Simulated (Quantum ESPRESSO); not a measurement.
# The Zn K edge of ZnCu with and without a core hole

ZnCu in the cubic space group Pm3̄m, a = 2.945 Å. The nearest neighbours of the Zn atom in question are eight Cu at 2.55 Å and six Zn at 2.94 Å. The Zn K edge was computed with PBE in Quantum ESPRESSO's XSpectra, from dipole transitions into the empty bands. The lines are broadened by a Lorentzian of 0.83 eV half width that widens to 1.75 eV at 25 eV.

Both curves are for the same site and scaled to the same mean over the first 20 eV, so a change of the whole doesn't show. Each counts energy from its own Fermi level.

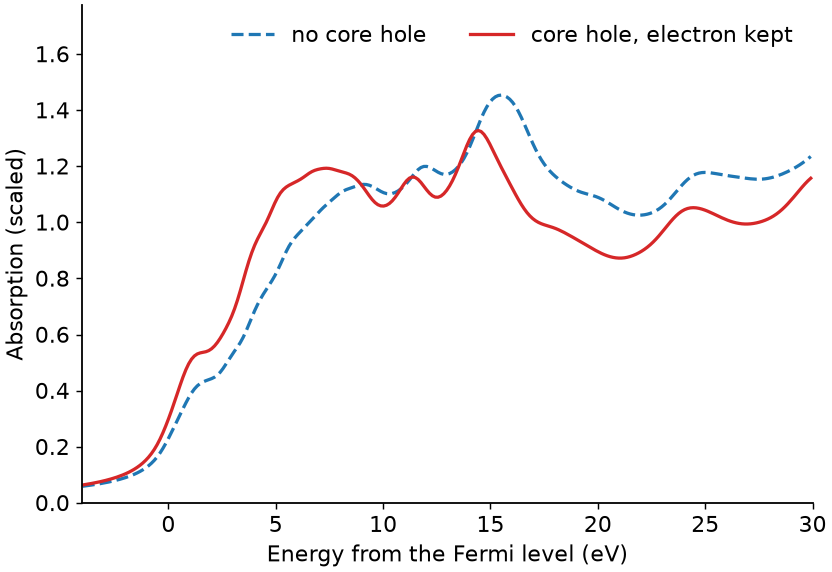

With the hole, the first 6 eV of the scaled curve hold 29 % more weight than without it. Point by point the curves differ by up to 22 % of the greatest height. One expects this: the hole pulls the empty states of its own atom down. With holes 5.9 Å apart the shape may not be converged with the size of the cell.

Wall times of the underlying runs (PBE, ZnCu, cutoff 62 Ry), all on 4 MPI ranks of Intel Xeon Platinum 8259CL at 2.50GHz (Skylake/Cascade Lake), shared host:

| program | run | atoms | k-mesh | core hole | wall time |
| --- | --- | --- | --- | --- | --- |
| Quantum ESPRESSO's pw.x | SCF | 2 | 9×9×9 | – | 6.9 s |
| Quantum ESPRESSO's xspectra.x | absorption spectrum | 2 | 8×8×8 | – | 20 s |
| Quantum ESPRESSO's pw.x | SCF | 16 | 5×5×5 | XCH | 2.5 min |
| Quantum ESPRESSO's xspectra.x | absorption spectrum | 16 | 4×4×4 | XCH | 3.6 min |

Each time is that of one step. Some steps read the files of earlier runs, which need not all be listed here.

[This study's Quantum ESPRESSO runs used version 7.5.]
